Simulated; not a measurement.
**YbP (Fm-3m): electron–phonon coupling and resistivity**

Question: is the lattice of YbP (Fm-3m) stable, and if so, what are its coupling constant and resistivity?

Calculated with an electronic-structure code; DFT PBEsol, scalar-relativistic, plane waves, PAW.

Experimental background.

“Thermal Properties of Heavy Fermion Compound YbP” (2001, arxiv:cond-mat/0107085) reports for YbP, by adiabatic heat pulse calorimetry (stoichiometric single crystal, nuclear part subtracted): Sommerfeld coefficient γ (electronic specific heat coefficient in the antiferromagnetic state) 120 mJ/(mol K²).

### 1. The starting structure

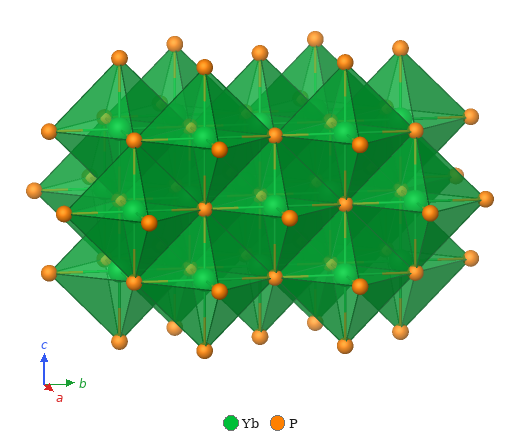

Start, viewed slightly off an axis; ytterbium green, phosphorus orange. 1×2×1 cells are drawn. This picture shows the conventional cell, with its axes. Some periodic images of atoms are drawn too.

### 2. Relaxing cell and atoms

Lattice constant and positions set the bands and the force constants, so the cell is relaxed first.

File input.yaml:

```yaml
crystal:
  lattice:
    - [0.0, 2.77575, 2.77575]
    - [2.77575, 0.0, 2.77575]
    - [2.77575, 2.77575, 0.0]
  atoms:
    - { symbol: Yb, position: [0.5, 0.5, 0.5] }
    - { symbol: P, position: [0.0, 0.0, 0.0] }
kpoints:
  mp_grid: { grid: [10, 10, 10] }
hamiltonian:
  xc: pbesol
scf:
  occupations: { method: gaussian, width: 0.1 }
output:
  forces: true
  stress: true
  eigenvalues: true
relax:
  adjacent_minimum: "off"
  f_tol: 0.005
  max_steps: 80
  cell: { stress_tol: 0.05 }
```

On the command line:

```
$ dft run input.yaml --threads 4 --pin off --max-ram 10240MiB --backend cpu --events-out ev --progress --plain --runs-dir out
```

Numbers of over 12 decimals in the logs are rounded to 6 here.

The log of the run:

```text
Engine: dft, aarch64-unknown-linux-gnu
Pseudopotentials: kind: paw
Pseudopotential: Yb, paw, valence charge 24, recommended cutoff 420 eV (normal), Yb.paw
Pseudopotential: P, paw, valence charge 5, recommended cutoff 420 eV (normal), P.paw
Functional definition: PBEsol
  exchange = pbesol_x
  correlation = pbesol_c
Crystal: 2 atoms, lattice volume = 42.773 Å³
Basis set: ecut = 420 eV, 869 PW (Γ), exchange–correlation on 54×54×54 points (8 copies of the dense FFT grid, shifted against one another)
Bands: 19, of which v1, the nominal top of the filled ones, is band 15 counted from 1 (14 counted from 0)
Symmetry: 48 space group operations
Space group: Fm-3m (ITA 225), of the structure as read, at distance tolerance 3.5e-5 Å
k-points: 47 of 1000
Non-local potential: Yb, projectors of the file, l = 0: 3, l = 1: 2, l = 2: 2, l = 3: 3
Non-local potential: P, projectors of the file, l = 0: 2, l = 1: 2, l = 2: 2
PAW form: soft (Blöchl's): semilocal exchange-correlation on the pseudo side does not see the compensation charge
PAW frozen core: Yb, regenerated for the run's functional, and the local potential with it (the file was generated under x = pbe(κ = 0.804, μ = 0.219515), c = pbe(β = 0.066725))
PAW frozen core: P, regenerated for the run's functional, and the local potential with it (the file was generated under x = pbe(κ = 0.804, μ = 0.219515), c = pbe(β = 0.066725))
PAW one-centre angular grid: Yb, 590 points (default); XC on 64 Gauss nodes
PAW one-centre angular grid: P, 110 points (default); XC on 64 Gauss nodes
Initial density: superposition of atomic densities (neutral atoms: chi_scale 0, normalization atom), corrected by the library's trained network
Initial wavefunctions: pseudopotential atomic-orbital guess
Functional: x = pbesol(κ = 0.804, μ = 0.123457), c = pbesol(β = 0.046)
SCF iter   1: F=—  HF=-14419.053411 eV  |F-HF|=—  |Δ(HF+E_count)|=         —  Δρ=9.49e-3  dr2=5.28e-2  ethr=1.77e-3  ⟨swp⟩=5.6  Hψ=4297  notcnv=0
preconditioner: auto → Kerker (q_TF=auto, 2.557 Å⁻¹)  [metal: Δε(μ)=0.035 eV  Ē_g=10.950 eV  σ=0.100 eV  W_gap=0.20  n_scr=14 (ndim 8)  ℏωp=29.5 eV  f_vac=0.000  D(μ)=2.83/eV (n_scr^D=26)]
SCF iter   2: F=—  HF=-14419.046905 eV  |F-HF|=—  |Δ(HF+E_count)|=   6.51e-3  Δρ=5.87e-3  dr2=2.06e-2  ethr=1.82e-4  ⟨swp⟩=2.1  Hψ=1807  notcnv=0
SCF iter   3: F=—  HF=-14419.044012 eV  |F-HF|=—  |Δ(HF+E_count)|=   2.89e-3  Δρ=1.22e-3  dr2=5.87e-4  ethr=7.11e-5  ⟨swp⟩=1.6  Hψ=992  notcnv=0
SCF iter   4: F=—  HF=-14419.044076 eV  |F-HF|=—  |Δ(HF+E_count)|=   6.40e-5  Δρ=3.98e-4  dr2=4.99e-5  ethr=2.02e-6  ⟨swp⟩=2.1  Hψ=1380  notcnv=0
SCF iter   5: F=—  HF=-14419.044064 eV  |F-HF|=—  |Δ(HF+E_count)|=   1.22e-5  Δρ=1.45e-4  dr2=1.50e-5  ethr=1.72e-7  ⟨swp⟩=2.0  Hψ=1541  notcnv=0
SCF iter   6: F=—  HF=-14419.044064 eV  |F-HF|=—  |Δ(HF+E_count)|=   5.13e-7  Δρ=2.10e-5  dr2=1.53e-7  ethr=5.16e-8  ⟨swp⟩=2.3  Hψ=1366  notcnv=0
SCF iter   7: F=—  HF=-14419.044064 eV  |F-HF|=—  |Δ(HF+E_count)|=   2.71e-8  Δρ=7.75e-6  dr2=2.60e-8  ethr=3.45e-10  ⟨swp⟩=8.3  Hψ=5280  notcnv=0
SCF iter   8: F=-14419.044064 eV  HF=-14419.044064 eV  |F-HF|=1.46e-8  |Δ(HF+E_count)|=   4.99e-8  Δρ=2.37e-6  dr2=3.83e-9  ethr=8.97e-11  ⟨swp⟩=5.8  Hψ=3912  notcnv=0
SCF 1 converged in 8 iterations: F = -14419.044064 eV  dr2 = 3.83e-9
  greatest PAW one-centre occupation: 0.997 electrons in one spin orbital (limit 2), on the Yb atom at site 0 (counted from 0), in its partial waves of l = 0
relax step   1: F+E_penalty+E_count = -14419.04406403 eV  Δ(F+E_penalty+E_count) = +0.000e0 eV  max|allowed force component| = 2.900e-28 eV/Å  Δτ_max = 0.0000 Å  P = -1.376 GPa  Ω = 42.773 Å³  (8 SCF iters, dr2 threshold 1.00e-7 eV, accepted)
Crystal: 2 atoms, lattice volume = 41.426 Å³
Initial density: handed on by an earlier stage of this run
Initial wavefunctions: those handed on with the density
iter 1 solved again at ethr=2.96e-4 eV; its pass at ethr=3.10e-3 eV (dr2=8.59e-2 eV) is discarded
SCF iter   1: F=—  HF=-14419.054937 eV  |F-HF|=—  |Δ(HF+E_count)|=         —  Δρ=1.54e-2  dr2=8.62e-2  ethr=2.96e-4  ⟨swp⟩=1.6  Hψ=5569  notcnv=0
preconditioner: auto → Kerker (q_TF=auto, 2.571 Å⁻¹)  [metal: Δε(μ)=0.050 eV  Ē_g=10.934 eV  σ=0.100 eV  W_gap=0.27  n_scr=14 (ndim 8)  ℏωp=30.0 eV  f_vac=0.000  D(μ)=3.68/eV (n_scr^D=58)]
SCF iter   2: F=—  HF=-14419.048179 eV  |F-HF|=—  |Δ(HF+E_count)|=   6.76e-3  Δρ=6.47e-3  dr2=1.64e-2  ethr=2.96e-4  ⟨swp⟩=1.9  Hψ=1049  notcnv=0
SCF iter   3: F=—  HF=-14419.046779 eV  |F-HF|=—  |Δ(HF+E_count)|=   1.40e-3  Δρ=2.88e-3  dr2=3.66e-3  ethr=5.64e-5  ⟨swp⟩=1.6  Hψ=1058  notcnv=0
SCF iter   4: F=—  HF=-14419.046354 eV  |F-HF|=—  |Δ(HF+E_count)|=   4.25e-4  Δρ=2.36e-4  dr2=4.33e-5  ethr=1.26e-5  ⟨swp⟩=1.6  Hψ=1051  notcnv=0
SCF iter   5: F=—  HF=-14419.046388 eV  |F-HF|=—  |Δ(HF+E_count)|=   3.35e-5  Δρ=6.36e-5  dr2=9.14e-7  ethr=1.49e-7  ⟨swp⟩=2.1  Hψ=1568  notcnv=0
SCF iter   6: F=—  HF=-14419.046384 eV  |F-HF|=—  |Δ(HF+E_count)|=   4.27e-6  Δρ=2.92e-5  dr2=3.98e-7  ethr=6.90e-10  ⟨swp⟩=8.8  Hψ=5660  notcnv=0
SCF iter   7: F=-14419.046383 eV  HF=-14419.046384 eV  |F-HF|=7.46e-8  |Δ(HF+E_count)|=   6.14e-9  Δρ=3.02e-6  dr2=3.44e-9  ethr=6.90e-10  ⟨swp⟩=5.2  Hψ=3766  notcnv=0
SCF 2 converged in 7 iterations: F = -14419.046383 eV  dr2 = 3.44e-9
relax step   2: F+E_penalty+E_count = -14419.04638344 eV  Δ(F+E_penalty+E_count) = -2.319e-3 eV  max|allowed force component| = 2.551e-29 eV/Å  Δτ_max = 0.0000 Å  P = +0.928 GPa  Ω = 41.426 Å³  energy of the carried Pulay correction = +1.817e-4 eV  (7 SCF iters, dr2 threshold 2.00e-7 eV, accepted)
Crystal: 2 atoms, lattice volume = 41.958 Å³
iter 1 solved again at ethr=5.81e-5 eV; its pass at ethr=3.10e-3 eV (dr2=1.68e-2 eV) is discarded
SCF iter   1: F=—  HF=-14419.049201 eV  |F-HF|=—  |Δ(HF+E_count)|=         —  Δρ=6.26e-3  dr2=1.47e-2  ethr=5.81e-5  ⟨swp⟩=2.0  Hψ=4948  notcnv=0
preconditioner: auto → Kerker (q_TF=auto, 2.565 Å⁻¹)  [metal: Δε(μ)=0.044 eV  Ē_g=11.004 eV  σ=0.100 eV  W_gap=0.24  n_scr=14 (ndim 8)  ℏωp=29.8 eV  f_vac=0.000  D(μ)=2.91/eV (n_scr^D=26)]
SCF iter   2: F=—  HF=-14419.048099 eV  |F-HF|=—  |Δ(HF+E_count)|=   1.10e-3  Δρ=2.70e-3  dr2=2.92e-3  ethr=5.05e-5  ⟨swp⟩=1.0  Hψ=896  notcnv=0
SCF iter   3: F=—  HF=-14419.047826 eV  |F-HF|=—  |Δ(HF+E_count)|=   2.72e-4  Δρ=8.11e-4  dr2=3.18e-4  ethr=1.01e-5  ⟨swp⟩=1.2  Hψ=901  notcnv=0
SCF iter   4: F=—  HF=-14419.047789 eV  |F-HF|=—  |Δ(HF+E_count)|=   3.76e-5  Δρ=8.81e-5  dr2=5.34e-6  ethr=1.10e-6  ⟨swp⟩=2.0  Hψ=1350  notcnv=0
SCF iter   5: F=—  HF=-14419.047792 eV  |F-HF|=—  |Δ(HF+E_count)|=   2.90e-6  Δρ=1.95e-5  dr2=2.03e-7  ethr=1.84e-8  ⟨swp⟩=2.1  Hψ=1573  notcnv=0
SCF iter   6: F=-14419.047791 eV  HF=-14419.047791 eV  |F-HF|=2.61e-8  |Δ(HF+E_count)|=   8.30e-7  Δρ=7.24e-6  dr2=1.62e-8  ethr=6.90e-10  ⟨swp⟩=7.7  Hψ=5248  notcnv=0
SCF 3 converged in 6 iterations: F = -14419.047791 eV  dr2 = 1.62e-8
relax step   3: F+E_penalty+E_count = -14419.04779094 eV  Δ(F+E_penalty+E_count) = -1.407e-3 eV  max|allowed force component| = 1.048e-29 eV/Å  Δτ_max = 0.0000 Å  P = -0.026 GPa  Ω = 41.958 Å³  energy of the carried Pulay correction = +1.092e-4 eV  (6 SCF iters, dr2 threshold 2.00e-7 eV, accepted)
Initial wavefunctions: pseudopotential atomic-orbital guess (no wavefunctions were taken with the density)
iter 1 solved again at ethr=1.53e-8 eV; its pass at ethr=3.10e-3 eV (dr2=4.44e-6 eV) is discarded
SCF iter   1: F=—  HF=-14419.047685 eV  |F-HF|=—  |Δ(HF+E_count)|=         —  Δρ=1.36e-5  dr2=2.40e-8  ethr=1.53e-8  ⟨swp⟩=5.6  Hψ=8572  notcnv=0
preconditioner: auto → Kerker (q_TF=auto, 2.565 Å⁻¹)  [metal: Δε(μ)=0.044 eV  Ē_g=10.974 eV  σ=0.100 eV  W_gap=0.24  n_scr=14 (ndim 8)  ℏωp=29.8 eV  f_vac=0.000  D(μ)=3.13/eV (n_scr^D=26)]
SCF iter   2: F=—  HF=-14419.047686 eV  |F-HF|=—  |Δ(HF+E_count)|=   7.11e-7  Δρ=9.56e-6  dr2=1.94e-8  ethr=8.28e-11  ⟨swp⟩=2.9  Hψ=1789  notcnv=0
SCF iter   3: F=—  HF=-14419.047686 eV  |F-HF|=—  |Δ(HF+E_count)|=   5.78e-9  Δρ=2.99e-6  dr2=2.73e-9  ethr=6.68e-11  ⟨swp⟩=2.4  Hψ=1411  notcnv=0
SCF iter   4: F=—  HF=-14419.047686 eV  |F-HF|=—  |Δ(HF+E_count)|=   1.66e-9  Δρ=8.19e-7  dr2=2.33e-10  ethr=9.42e-12  ⟨swp⟩=2.1  Hψ=1563  notcnv=0
SCF iter   5: F=—  HF=-14419.047686 eV  |F-HF|=—  |Δ(HF+E_count)|=    0.00e0  Δρ=2.24e-7  dr2=3.79e-11  ethr=1.00e-12  ⟨swp⟩=2.1  Hψ=1583  notcnv=0
SCF iter   6: F=-14419.047686 eV  HF=-14419.047686 eV  |F-HF|=1.46e-11  |Δ(HF+E_count)|=  3.64e-12  Δρ=8.78e-8  dr2=4.22e-12  ethr=1.00e-12  ⟨swp⟩=7.6  Hψ=5223  notcnv=0
SCF 4 converged in 6 iterations: F = -14419.047686 eV  dr2 = 4.22e-12
relax step   4: F+E_penalty+E_count = -14419.04768610 eV  Δ(F+E_penalty+E_count) = +1.048e-4 eV  max|allowed force component| = 3.479e-29 eV/Å  Δτ_max = 0.0000 Å  P = -0.029 GPa  Ω = 41.958 Å³  stress off target by 2.87e-2 GPa  SCF on the basis re-selected at this cell (its energy is not comparable with the rows above)  (6 SCF iters)
basis re-selected at this cell: Δ(F+E_penalty+E_count) = +1.048e-4 eV, ΔP = -0.003 GPa vs the last step (what re-selecting the basis moved, of the pressure what is left beyond the Pulay correction that the steps carried, after the strain that the cell walked since its last selection, with what the two solves' SCF thresholds leave and, on support functions, any second-order correction that the steps lacked; it is no m [...]
SCF converged after 6 iterations
Free energy (F): -14419.047686 eV
Harris-Foulkes:  -14419.047686 eV  (|F-HF|=1.46e-11)
Internal energy: -14419.032046 eV  (E = F + TS)
E sigma→0 (E₀):  -14419.039866 eV
Entropy (-TS):   -0.015640 eV (-7.820 meV/atom)
Fermi energy:    11.567766 eV
--- Per-component energies (eV) ---
  E_band       = 62.233364
  E_kinetic    = 437.073877
  E_local      = -6157.823037  (includes V_loc(G=0)·N_el)
  E_nonlocal   = 564.186060
  E_hartree    = 2680.640103
  E_xc         = -229.101956
  E_vxc        = -271.367756  (∫ρ·V_xc dr)
  E_paw        = -7777.166721  (= ΣΔE_a)
  E_vpaw       = 128.884188  (= ΣTr[D̂ρ^β])
  E_aug_tail   = 0.000005  (compensation charges beyond the density's cutoff)
  E_ewald      = -3938.015667
  E_core_change = 1.175290  (= ΣΔE_core)
  E_smearing   = -0.015640  (= −TS)
  E_closure    = -0.000000  (closes the sum)
  Σ components = -14419.047686   (vs F -14419.047686, Δ=0.00e0)
--- Forces (eV/Å), atoms counted from 1 ---
  atom   1  Yb     0.00000000    -0.00000000    -0.00000000
  atom   2  P      0.00000000    -0.00000000     0.00000000
  max |Σ_I F_I| component: 6.93e-29 eV/Å
--- Stress (GPa, compression-positive) ---
       -0.028711      -0.000000      -0.000000
       -0.000000      -0.028711      -0.000000
       -0.000000      -0.000000      -0.028711
  P = ⅓ Tr σ = -0.0287 GPa (-0.287 kbar)
--- Band table (eV; the first three rows and the last of 47) ---
  k-point 0: bands = [... 11 lower, 11.2455, 13.1054, 13.1054, 13.1054, 14.3141, 14.3141, 14.3141, 15.2831]
  k-point 1: bands = [... 11 lower, 11.2458, 12.2939, 12.5868, 12.5868, 14.5822, 14.5822, 14.6425, 15.9587]
  k-point 2: bands = [... 11 lower, 11.2466, 11.4898, 11.8606, 11.8606, 14.9121, 15.1675, 15.1675, 17.3588]
  k-point 46: bands = [... 11 lower, 11.1836, 11.1963, 11.2792, 11.3690, 14.9723, 16.5113, 16.8532, 18.8318]
--- Relaxed structure (3 steps of the walk, 3 accepted, 1 SCFs on fresh bases) ---
  F+E_penalty+E_count = -14419.04768610 eV   max|allowed force component| = 3.479e-29 eV/Å   (the final SCF, on the basis selected at the relaxed cell)
  cell:  # Å, volume = 41.9581 Å³
    - [0, 2.758006, 2.758006]
    - [2.758006, 0, 2.758006]
    - [2.758006, 2.758006, 0]
  atoms:
    - { symbol: Yb, position: [0.5, 0.5, 0.5] }
    - { symbol: P, position: [0, 0, 0] }
```

Run time: 3.5 s. Hardware: 4 threads of Arm Neoverse V1, shared host; peak memory 0.37 GiB.

The steps of the relaxation:

| step | energy less that of the first step (eV) | largest force component (eV/Å) | pressure (GPa) | volume (Å³) |
| --- | --- | --- | --- | --- |
| 1 | 0.0000 | 0.0000 | -1.38 | 42.77 |
| 2 | -0.0023 | 0.0000 | 0.93 | 41.43 |
| 3 | -0.0037 | 0.0000 | -0.03 | 41.96 |
| 4* | -0.0036 | 0.0000 | -0.03 | 41.96 |

Relaxation steps marked * repeat the geometry before them on a plane-wave basis chosen anew for their cell, so energy and pressure can jump there.

The run keeps the 48 symmetry operations that it works with, so distortions that break them were not tested.

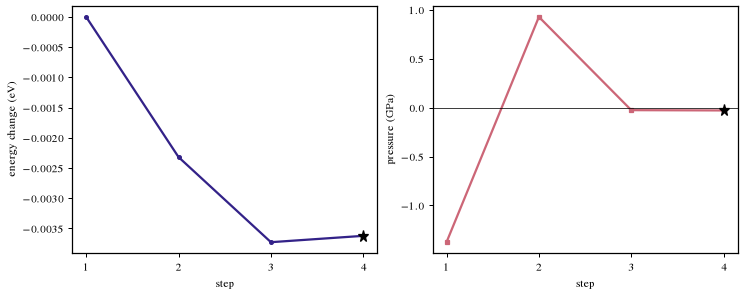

Energy and pressure along the relaxation. Stars mark steps on a basis chosen anew.

| conventional cell, symmetrised | before | after | change |
| --- | --- | --- | --- |
| a (Å) | 5.551 | 5.516 | -0.6 % |
| b (Å) | 5.551 | 5.516 | -0.6 % |
| c (Å) | 5.551 | 5.516 | -0.6 % |
| volume (Å³/atom) | 21.39 | 20.98 | -1.9 % |

Final coordinates:

```
Yb P
1.0
     0.00000    2.75801    2.75801
     2.75801    0.00000    2.75801
     2.75801    2.75801    0.00000
Yb P
1 1
Cartesian
  2.7580 2.7580 2.7580
  0.0000 0.0000 0.0000
```

Numbers from this step:

```
pressure          : -0.02871 GPa
volume per atom   : 20.98 Å³
metallic on mesh  : yes
gap on the k-mesh : 0 eV
```

The largest force is now zero by symmetry and the largest stress component 0.029 GPa, small enough for phonons.

(Continued in part 2 of 3.)

[Logs are printed without paths, hosts, clocks, repeated set-up lines and the standing remarks that a program may print on its own settings, such as how far it seeks lower states.]

[Hosts, paths, dates, database ids (printed as entryN), source tags and the programs' standing remarks are cut or masked in the printed files.]
